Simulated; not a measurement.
# Electronic density of states of PtSe₂

Sudovikovite (PtSe₂) (space group P3̄m1, No. 164), a = 3.724 Å and c = 5.062 Å. Calculated with the PBEsol functional (a plane-wave cutoff of 420 eV and 12 × 12 × 6 k-points); the density of states was taken on 12 × 12 × 8 k-points. The curves are smoothed (Gaussian, σ = 0.1 eV). Zero is the Fermi level. Much of the empty weight without a curve is what the projection leaves unassigned; the run counts them as Pt 6p, though other empty shells have a part in them.

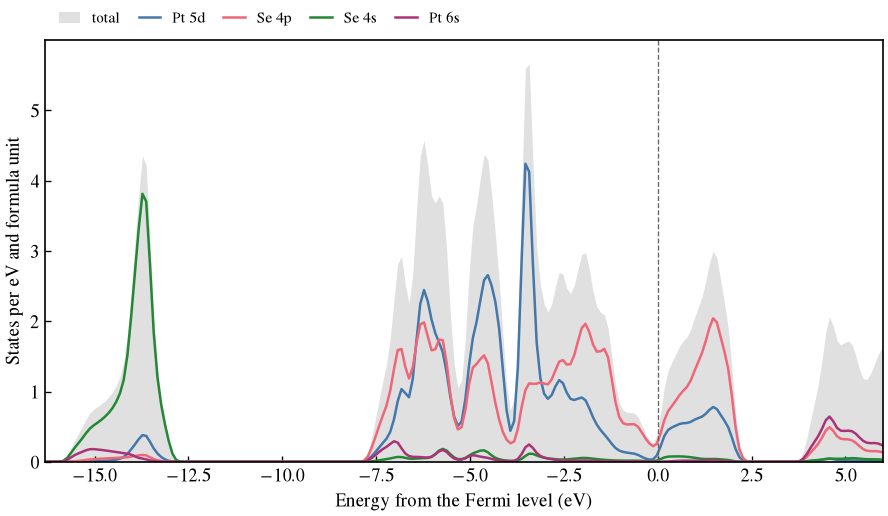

At the Fermi level the density of states is 0.45 states per eV and formula unit, mainly Se 4p (65 %) with Pt 5d (27 %). That is read off the smoothed curve; the run's unsmoothed value, 0.28, hangs more on the mesh. The Fermi level lies at a dip of the curve, which within 1.5 eV rises to 2.1 below and 3.0 above. The tallest filled peak in the plot stands near −3.4 eV and is mostly Pt 5d (71 %) with Se 4p (22 %).

The run has no spin–orbit coupling, which matters for Pt.

Run time: 3.6 s on 4 threads of Intel Xeon 6975P-C (Granite Rapids), shared host (SCF and DOS, PBEsol, PtSe2, 3 atoms, k-mesh 12×12×6, cutoff 420 eV, dense mesh 12×12×8).
